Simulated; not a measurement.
# Charge state 0 of V_O-H in LuVO4 (I4_1/amd), part 2 of 2

Aim: the structure, spin and electronic states of V_O-H in LuVO4 (I4_1/amd) with charge 0. The model is a cell of 24 host atoms with 1 O taken out and 1 H put in.

Plane-wave PAW DFT, r2SCAN; relaxation and single points of a defect supercell.

So far: Starting point; Relaxing the atoms, r2SCAN.

## Step 2: Relaxing the atoms, r2SCAN (continued)

Level of this step: plane-wave PAW DFT, r2SCAN; relaxation of all atoms of a defect supercell; PAW set soft_1.

The steps of the relaxation:

| step | energy less that of the first step (eV) | largest force component (eV/Å) |
| --- | --- | --- |
| 1 | 0.0000 | 2.6894 |
| 2 | -0.5791 | 1.2866 |
| 3 | -0.7694 | 0.5011 |
| 4 | -0.7789 | 0.5369 |
| 5 | -0.8273 | 0.1573 |
| 6 | -0.8305 | 0.1390 |
| 7 | -0.8322 | 0.1818 |
| 8 | -0.8334 | 0.1293 |
| 9 | -0.8347 | 0.0659 |
| 10 | -0.8354 | 0.0770 |
| 11 | -0.8369 | 0.1166 |
| 12 | -0.8382 | 0.1509 |
| 13 | -0.8396 | 0.3133 |
| 14 | -0.8443 | 0.2691 |
| 15 | -0.8520 | 0.1501 |
| 16 | -0.8040 | 1.1264 |
| 17 | -0.8571 | 0.2069 |
| 18 | -0.8624 | 0.1192 |
| 19 | -0.8634 | 0.0600 |
| 20 | -0.8640 | 0.0236 |
| 21 | -0.8642 | 0.0120 |

Relaxation step 16 was tried and not accepted.

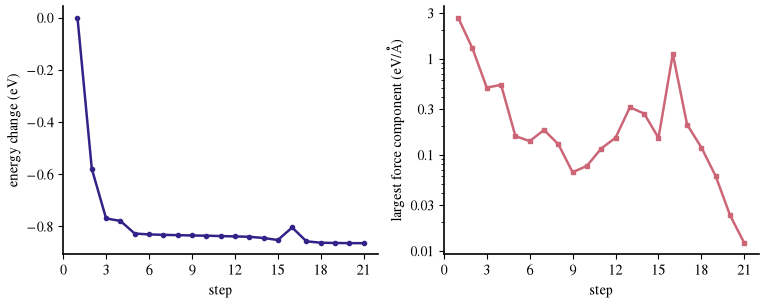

Energy and largest force along the relaxation.

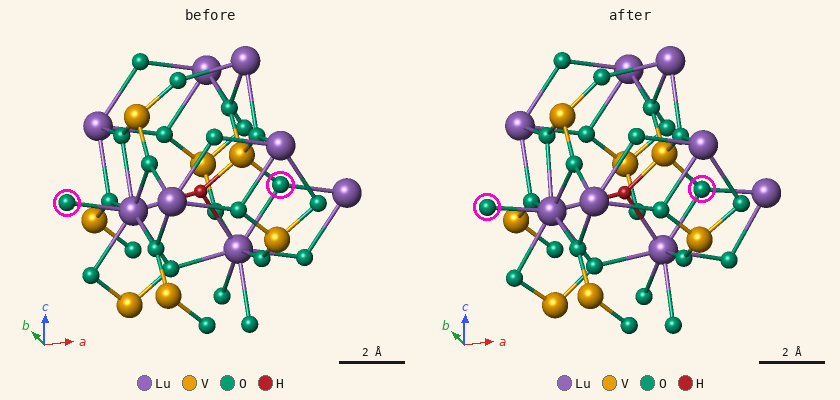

Before and after: the atoms that start within 5 Å of the centre. O9, which moves most, is ringed if it is among them.

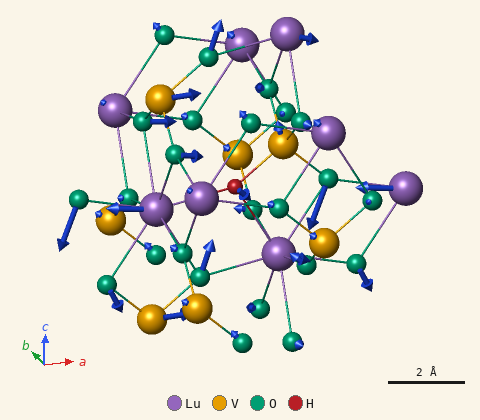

Displacements in the relaxation from the typed sites near the centre, exaggerated, the mean shift taken out; the longest in the cell stands for 0.16 Å.

The atoms that moved most (Å, from the sites as typed, ahead of the random displacement, the mean shift of all atoms taken out):

| atom | dx | dy | dz | length |
| --- | --- | --- | --- | --- |
| O9 | -0.050 | 0.002 | -0.148 | 0.156 |
| Lu4 | -0.127 | 0.000 | 0.013 | 0.127 |
| O21 | 0.027 | -0.009 | 0.105 | 0.109 |
| V6 | 0.098 | 0.000 | 0.007 | 0.099 |
| O18 | 0.045 | 0.004 | -0.079 | 0.091 |
| O14 | 0.087 | -0.006 | -0.005 | 0.087 |
| O12 | 0.078 | 0.012 | -0.017 | 0.081 |
| Lu1 | 0.065 | -0.001 | -0.020 | 0.069 |

The relaxed structure:

```xyz
24
Lattice="7.0151 0.0000 0.0000 0.0000 7.0151 0.0000 0.0000 0.0000 6.2148" Properties=species:S:1:pos:R:3 pbc="T T T"
Lu    0.0702    3.5097    1.5309
Lu    3.4986    0.0035    4.6685
Lu   -0.0162    0.0015    0.0175
Lu    3.3856    3.5105    3.1179
V    -0.0153    0.0015    3.1191
V     3.6107    3.5105    0.0049
V    -0.0093    3.5071    4.7053
V     3.4919    0.0037    1.5631
O     1.2656    3.5126    3.4207
O     4.8042    0.0111    0.4835
O    -0.0335    5.7088    2.0221
O     3.5903    2.2116    5.1056
O    -0.0304    1.3211    2.0421
O     3.5993    4.8155    5.1176
O     2.1907    0.0039    0.4579
O    -0.0111    4.8544    5.7417
O     3.4895    1.3144    2.6561
O     2.2464    3.5147    1.0080
O     5.6889    0.0008    4.2062
O     1.3073   -0.0056    4.1961
O     4.8506    3.5019    1.1924
O     0.0137    2.1631    5.7512
O     3.4937    5.7014    2.6449
H     5.7558    3.5209    3.5221
```

The largest force component ends at 0.0120 eV/Å, within the tolerance of 0.02 eV/Å. The energy fell by 0.86 eV, counted from the randomly displaced start.

The atoms nearest to the centre after the run:

| atom | distance (Å) |
| --- | --- |
| H24 | 0.073 |
| V7 | 1.726 |
| Lu4 | 2.363 |
| Lu1 | 2.464 |
| O21 | 2.528 |
| O9 | 2.581 |
| O16 | 2.866 |
| O22 | 2.883 |
| O12 | 2.916 |
| O14 | 2.921 |

Neighbours of the added atoms: H24: V7 1.72, Lu1 2.39, Lu4 2.40 Å.

## Step 3: Single point

The relaxed structure is kept and the sampling changed to a 2×2×2 shifted mesh. This run also reports how far each state near the gap is spread, and the spin density at the nuclei.

The sampling is now a 2×2×2 shifted mesh.

Input file q0_M1.point/input.yaml:

```yaml
crystal:
  checkpoint: "../q0_M1.relax.run"
  host: checkpoint
basis:
  ecutwfc: 500
  xc_grid: 2
hamiltonian:
  xc: r2scan
  pseudopotentials: { kind: paw, paw: { folder: soft_1 } }
kpoints:
  mp_grid: { grid: [2, 2, 2], shift: [0.5, 0.5, 0.5] }
magnetization:
  spin_polarized: true
  initial_magnetization: 1
  spin_locking: { lock_magnetization: hard }
scf:
  occupations: { method: fermi_dirac, width: 0.01 }
  max_iter: 100
output:
  forces: true
  eigenvalues: true
  charged_corrections:
    epsilon: [4.18, 4.18, 5.02]
    static_epsilon: [10.08, 10.08, 17.57]
    defect_position: [0.813122, 0.5, 0.574667]
  eigenstates: { localisation: true }
  populations: true
  efg: {}
  band_densities: [{ bands: [v1, v1] }, { bands: [c1, c1] }]
  write_density: true
  write_potential: true
  volumetric_format: npy
  elf: true
checkpoint:
  read: "../q0_M1.relax.run"
  write: "../q0_M1.point.run"
  compress: false
  write_wavefunctions: false
  write_every: 100000
```

Command:

```bash
$ dft run input.yaml --threads 8 --pin off --max-ram 15073MiB --backend cpu --events-out ev --progress --plain --runs-dir out
```

Numbers of over 12 decimals in the logs are rounded to 6 here.

Log:

```text
[...]
crystal.checkpoint: the structure is that of <dir>, a `relax` run, at its step 21: its result, under r2scan at a charge of 0 e; 24 atoms read, 0 with a starting moment; crystal.structure_sha256 for this input is
Lu: projections on atomic orbitals take those of the free atom [Kr 4d10] 4f14 5s2 5p6 5d1 6s2, of charge +0.00 (hamiltonian.pseudopotentials.projection_atoms); the dataset's partial waves leave at most 4.6e-5 of an orbital's norm unspanned inside its sphere
Lu: output.efg is read without spin–orbit coupling, which moves field gradients at and beside such atoms by some per cent and up to a factor of two; PAW files take it under magnetization.noncollinear and magnetization.spin_orbit
[...]
Crystal: 24 atoms, lattice volume = 305.843 Å³
Basis set: ecut = 500 eV, 7771 PW (Γ), exchange–correlation on 108×108×96 points (8 copies of the dense FFT grid, shifted against one another)
Bands: 147, of which v1, the nominal top of the filled ones, is band 122 counted from 1 (121 counted from 0)
Symmetry: 1 space group operations
[...]
k-points: 4 of 8 (time reversal used)
[...]
Stability of the state it starts from, as read at its close in the collinear treatment: not read, because the mixer in use, unlike msr1, does not test its closes by its own steps (another_mixer); its run was given moments
Starting moments: Σ|m| = 1 μB on 24 of 24 sites; this step starts from the density that it was given
[...]
SCF iter   9: F=-79224.331278 eV  HF=-79224.331278 eV  |F-HF|=4.04e-8  |Δ(HF+E_count)|=   1.61e-7  Δρ=4.05e-6 (↑4.05e-6 ↓3.79e-6)  dr2=9.23e-8  dr2_τ=1.51e-9  dr2_m=4.77e-10  M=1.000 μB ∫|m|=1.207 μB  ethr=4.12e-11  ⟨swp⟩=7.1  Hψ=9089  notcnv=0
SCF 1 converged in 9 iterations: F = -79224.331278 eV  dr2 = 9.23e-8
[...]
this state was not tested for a lower state beside it, because the mixer in use, unlike msr1, does not test its closes by its own steps (another_mixer; see scf.mixing.algorithm and scf.lower_state_search)
SCF converged after 9 iterations
Magnetization: 1.0000 μB (122.0000 up, 121.0000 down)
Absolute magnetization: 1.2085 μB (∫|ρ↑−ρ↓|, with the PAW one-centre terms)
[...]
Per-site moments (μB) at R_I (Å): [(0.00857036, 0.922422), (8.241979716824218e-5, 0.923408), (0.00180674, 0.913589), [... 21 left out ...]
Free energy (F): -79224.331278 eV
[...]
Internal energy: -79224.331278 eV  (E = F + TS)
E sigma→0 (E₀):  -79224.331278 eV
Fermi energy:    10.566624 (↑ 10.566625, ↓ 9.175588) eV
[...]
--- Forces (eV/Å), atoms counted from 1 ---
  atom   1  Lu     0.00324149     0.02339493     0.04778417
  atom   2  Lu    -0.01811504     0.01727557    -0.00026728
  [... 1 atom left out ...]
  atom   4  Lu     0.01535692    -0.01271315    -0.03039012
  [... 2 atoms left out ...]
  atom   7  V      0.02212336     0.03361907     0.00273361
  [... 1 atom left out ...]
  atom   9  O     -0.02908943    -0.00019266     0.00149007
  [... 2 atoms left out ...]
  atom  12  O      0.01183656     0.02177892     0.04747662
  [... 1 atom left out ...]
  atom  14  O     -0.00001639     0.00453398    -0.03986963
  [... 1 atom left out ...]
  atom  16  O      0.01848624    -0.01415162     0.00323157
  [... 4 atoms left out ...]
  atom  21  O      0.00979797     0.00502142    -0.04184361
  atom  22  O     -0.00627424    -0.01241871    -0.00043604
  [... 1 atom left out ...]
  atom  24  H     -0.01051791    -0.01461505    -0.01763859
  max |Σ_I F_I| component: 3.72e-3 eV/Å
--- PAW observables at the nuclei: V_zz in 10²¹ V/m², potentials from the cell's mean, atoms counted from 1 ---
  atom   1  Lu V_zz =   +14.933517   η = 0.6265   by run symmetry: allowed
            electrostatic potential = -13871.166119 V   contact ρ = 7981562.576141 e/Å³   contact ρ_s (e/Å³): all electrons -0.227192, valence -0.231383
  [... 4 lines on atoms farther from the defect left out ...]
  atom   4  Lu V_zz =   +13.718573   η = 0.8895   by run symmetry: allowed
[...]
atom   7  V  V_zz =   -12.187106   η = 0.3647   by run symmetry: allowed
[...]
atom   9  O  V_zz =    +2.728972   η = 0.3146   by run symmetry: allowed
[...]
atom  12  O  V_zz =    +1.904272   η = 0.8143   by run symmetry: allowed
[...]
atom  14  O  V_zz =    +1.899615   η = 0.8589   by run symmetry: allowed
[...]
atom  16  O  V_zz =    -1.445443   η = 0.7005   by run symmetry: allowed
[...]
atom  21  O  V_zz =    +2.220763   η = 0.8506   by run symmetry: allowed
[...]
atom  22  O  V_zz =    -1.319955   η = 0.5769   by run symmetry: allowed
[...]
atom  24  H  V_zz =    +0.812334   η = 0.2479   by run symmetry: allowed
[...]
--- Band table (eV; the first three rows and the last of 8) ---
[...]
[... further k-points left out ...]
--- Löwdin populations: 24 sites ---
  site symbol       q [e]    m [muB]
     0     Lu     23.9176     0.0298
     1     Lu     23.8644     0.0003
  [... 1 atom left out ...]
     3     Lu     23.8732     0.0034
  [... 2 atoms left out ...]
     6      V     11.6339     0.9541
  [... 1 atom left out ...]
     8      O      6.6885     0.0497
  [... 2 atoms left out ...]
    11      O      6.6345     0.0022
  [... 1 atom left out ...]
    13      O      6.6333     0.0020
  [... 1 atom left out ...]
    15      O      6.6341    -0.0333
  [... 4 atoms left out ...]
    20      O      6.6431     0.0047
    21      O      6.6378    -0.0305
  [... 1 atom left out ...]
    23      H      1.2938    -0.0127
  spilling = 0.002681 (of n_electrons = 243.000000)
--- Band densities, each state counted as filled ---
  window                                       electrons  max residual (eV)  cut levels
  bands: [v1, v1]                    1.000000 + 1.000000             4.3e-5           0
  bands: [c1, c1]                    1.000000 + 1.000000             7.3e-5           0
```

The job ended after 29 s (8 threads of Arm Neoverse V1, shared host; peak memory 2.4 GiB; 3.6 min of CPU time).

Under r2SCAN at a 2×2×2 shifted mesh the largest force component on this structure is 0.05 eV/Å.

From eigenstates.tsv, first k-point; energies on the run's zero. The participation number counts the atoms that a state is spread over, of 24; bands count from 0.

| spin | band | energy (eV) | occupation | participation | largest share on | share |
| --- | --- | --- | --- | --- | --- | --- |
| down | 115 | 6.848 | 1.00 | 13.7 | O17 | 0.13 |
| down | 116 | 6.933 | 1.00 | 15.5 | O20 | 0.12 |
| down | 117 | 6.966 | 1.00 | 15.2 | O9 | 0.11 |
| down | 118 | 7.050 | 1.00 | 17.7 | O22 | 0.09 |
| down | 119 | 7.111 | 1.00 | 16.4 | O14 | 0.09 |
| down | 120 | 7.273 | 1.00 | 6.4 | O9 | 0.35 |
| down | 121 | 11.072 | 0.00 | 6.2 | V6 | 0.30 |
| down | 122 | 11.258 | 0.00 | 2.9 | V6 | 0.57 |
| down | 123 | 11.373 | 0.00 | 4.3 | V8 | 0.44 |
| down | 124 | 11.430 | 0.00 | 5.9 | V6 | 0.32 |
| down | 125 | 11.477 | 0.00 | 3.6 | V5 | 0.49 |
| up | 116 | 6.914 | 1.00 | 17.4 | O21 | 0.10 |
| up | 117 | 6.941 | 1.00 | 15.4 | O23 | 0.11 |
| up | 118 | 7.040 | 1.00 | 17.1 | O22 | 0.12 |
| up | 119 | 7.078 | 1.00 | 14.2 | O13 | 0.12 |
| up | 120 | 7.271 | 1.00 | 6.6 | O9 | 0.34 |
| up | 121 | 10.145 | 1.00 | 2.3 | V7 | 0.64 |
| up | 122 | 10.987 | 0.00 | 7.5 | V7 | 0.23 |
| up | 123 | 11.250 | 0.00 | 2.8 | V6 | 0.58 |
| up | 124 | 11.317 | 0.00 | 5.3 | V7 | 0.32 |
| up | 125 | 11.375 | 0.00 | 4.3 | V8 | 0.45 |
| up | 126 | 11.447 | 0.00 | 7.0 | V8 | 0.26 |

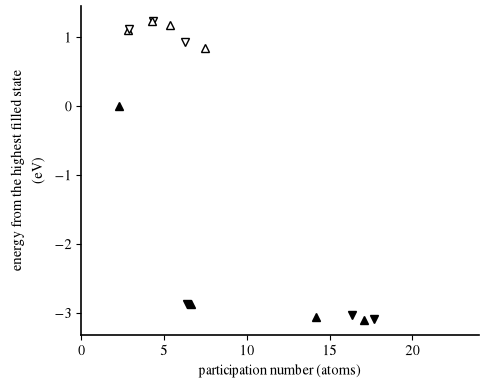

States next to the filling edge at the first k-point: energy against spread. Filled marks are occupied, open marks empty; triangles up and down are the spins.

Under r2SCAN at the first k-point of a 2×2×2 shifted mesh, the highest filled state is spin up, spread over 2 of 24 atoms, and the lowest empty one, 0.84 eV above it, is spin up, spread over 7 of 24 atoms.

Löwdin populations of the atoms near the centre, and their excess over far atoms of the same element, which can also hold differences between inequivalent host sites (the log counts sites from 0):

| atom | distance from the centre (Å) | electrons | excess |
| --- | --- | --- | --- |
| H24 | 0.07 | 1.294 | - |
| V7 | 1.73 | 11.634 | 0.177 |
| Lu4 | 2.36 | 23.873 | 0.003 |
| Lu1 | 2.46 | 23.918 | 0.047 |
| O21 | 2.53 | 6.643 | 0.016 |
| O9 | 2.58 | 6.689 | 0.061 |
| O16 | 2.87 | 6.634 | 0.007 |
| O22 | 2.88 | 6.638 | 0.011 |

The largest moments in the atoms' spheres: V7 0.62, O9 0.05, O16 -0.03, O22 -0.03, Lu1 0.01, V6 0.00 μB.

Isotropic hyperfine couplings from the contact spin densities (Fermi contact term with core polarisation, no dipolar part), the largest:

| atom | isotope | distance from the centre (Å) | contact spin density (e/Å³) | A (MHz) |
| --- | --- | --- | --- | --- |
| V7 | 51V | 1.73 | 0.524 | 91.5 |
| H24 | 1H | 0.07 | -0.0451 | -29.9 |
| Lu3 | 175Lu | 4.59 | 0.391 | 29.5 |
| Lu4 | 175Lu | 2.36 | 0.360 | 27.2 |
| Lu1 | 175Lu | 2.46 | -0.227 | -17.2 |
| O9 | 17O | 2.58 | 0.0736 | -6.6 |
| O16 | 17O | 2.87 | -0.0682 | 6.1 |
| O22 | 17O | 2.88 | -0.0637 | 5.7 |
| O18 | 17O | 4.30 | 0.0260 | -2.3 |
| V6 | 51V | 3.38 | -0.0126 | -2.2 |

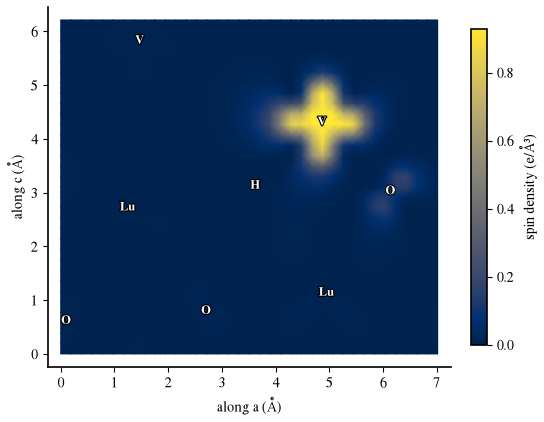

Spin density in the ac plane at fractional y = 0.500, through the centre, with atoms of Lu and V and O and H within 0.45 Å of it.

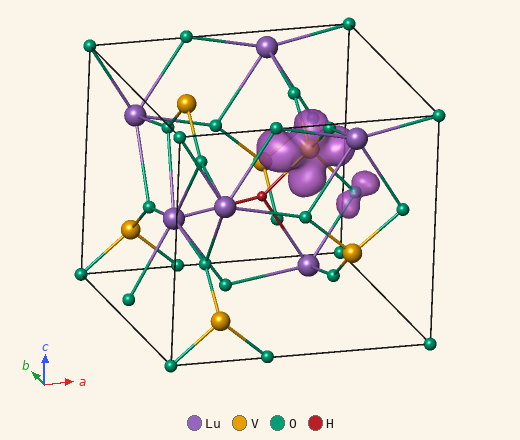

Surface of spin density = 0.049 e/Å³, which holds about 70 % of the integral of its size. Bonds to atoms that aren't drawn are left out.

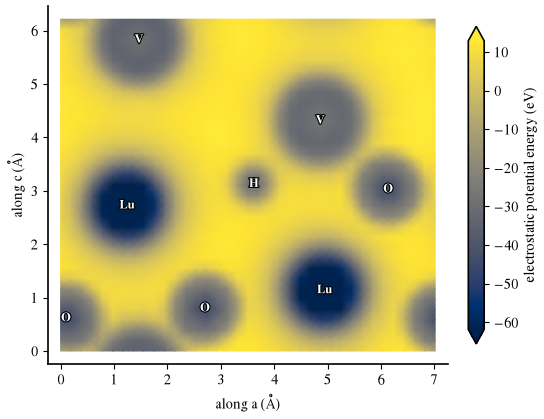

Electrostatic potential energy in the ac plane at fractional y = 0.500, through the centre, with atoms of Lu and V and O and H within 0.45 Å of it. With pseudopotentials it is smooth inside the atoms' cores, unlike the true potential.

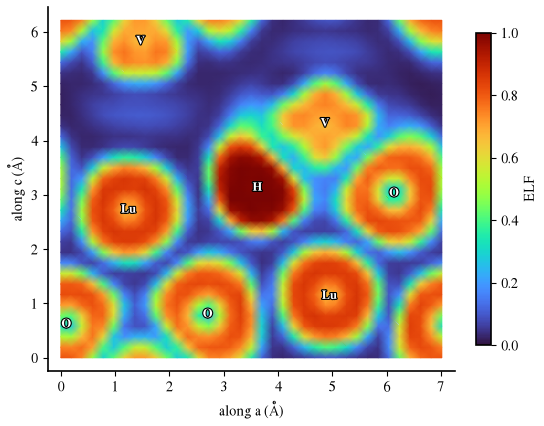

ELF in the ac plane at fractional y = 0.500, through the centre, with atoms of Lu and V and O and H within 0.45 Å of it. It is the smooth field of the valence electrons, not physical close to the nuclei.

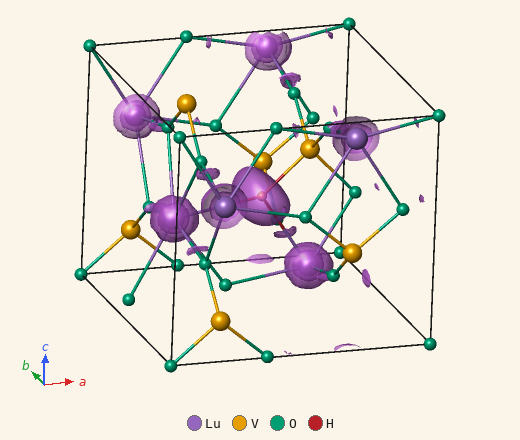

Surface of ELF = 0.85. Bonds to atoms that aren't drawn are left out.

## Step 4: A series in k-mesh

Input file q0_M1.s0/input.yaml:

```yaml
crystal:
  checkpoint: "../q0_M1.relax.run"
  host: checkpoint
basis:
  ecutwfc: 500
  xc_grid: 2
hamiltonian:
  xc: r2scan
  pseudopotentials: { kind: paw, paw: { folder: soft_1 } }
kpoints:
  mp_grid: { grid: [1, 1, 1] }
magnetization:
  spin_polarized: true
  initial_magnetization: 1
  spin_locking: { lock_magnetization: hard }
scf:
  occupations: { method: fermi_dirac, width: 0.01 }
  max_iter: 100
output:
  forces: true
  eigenvalues: true
  charged_corrections:
    epsilon: [4.18, 4.18, 5.02]
    static_epsilon: [10.08, 10.08, 17.57]
    defect_position: [0.813122, 0.5, 0.574667]
checkpoint:
  read: "../q0_M1.relax.run"
  write: "../q0_M1.s0.run"
  compress: false
  write_wavefunctions: false
  write_every: 100000
```

Single points on the same structure, on Arm Neoverse V1, shared host:

| setting | threads | energy less the last (eV) | largest force (eV/Å) | SCF cycles | time | peak memory (GiB) |
| --- | --- | --- | --- | --- | --- | --- |
| 1x1x1 Gamma | 8 | 0.1798 | 0.609 | 12 | 5.9 s | 0.81 |
| 1x1x1 zone corner | 8 | -0.2560 | 0.597 | 12 | 5.8 s | 1.0 |
| 2x2x2 Gamma | 8 | 0.0037 | 0.054 | 9 | 21 s | 2.6 |
| 2x2x2 shifted | 8 | -0.0033 | 0.050 | 9 | 23 s | 2.3 |
| 3x3x3 Gamma | 8 | 0.0000 | 0.052 | 9 | 68 s | 3.0 |

From the caveats of place-levels on the r2SCAN run of this state at a 2×2×2 shifted mesh, each cut to its opening words:

- charge 0 (1 μB): its displacements don't fall off away from the defect: farther atoms stand 0.033 Å off the host's places
- charge 0 (1 μB): flagged: stability check not made

## Step 5: Summary of results

* charge: 0
* total moment: 1.00 μB, locked in the input
* energy gained in the first finished relaxation of this state as set up: 0.86 eV, from the start as set up
* largest displacement from the places given at the start: 0.16 Å
* atoms nearest to the centre: H 0.07, V 1.73, Lu 2.36, Lu 2.46, O 2.53, O 2.58 Å
* highest filled state at the first k-point: spin up, spread over 2 of 24 atoms
* lowest empty state at the first k-point: 0.84 eV above it, spin up, spread over 7 of 24 atoms
* largest moment in an atom's sphere: 0.62 μB on V7
* largest contact hyperfine coupling: 91 MHz (51V, V7)

At charge 0 the cell relaxes by 0.86 eV from its start (a figure that depends in part on that start) in its first finished relaxation; after the last one (r2SCAN) atoms stand up to 0.16 Å from the places given at the start; at the first k-point the highest filled state is spread over 2 of 24 atoms and the lowest empty one lies 0.84 eV above it. place-levels (r2SCAN) holds charge 0 at 1 μB, and puts (+1/0) at 2.70 eV above the valence top, with a gap of 3.34 eV. The energy fell by 0.864 eV from the randomly displaced start; against the sites as typed, O9 ends farthest off, by 0.16 Å, once the mean shift is taken out. Keep in mind: the images are only 6.2 Å apart; r2SCAN makes the gap too small and tends to spread out bound carriers; spin–orbit coupling, which can matter with heavy atoms, is left out.

[Logs are printed without paths, hosts, clocks, repeated set-up lines and the standing remarks that a program may print on its own settings, such as how far it seeks lower states.]

[Hosts, paths, dates, database ids (printed as entryN), source tags and the programs' standing remarks are cut or masked in the printed files.]

[A defect's name tells the site on which it was built; relaxed atoms can leave that site.]

[For some hosts the program warned that the k-mesh of the response run may be too coarse for force constants and the static dielectric constant; such warnings are not shown here.]
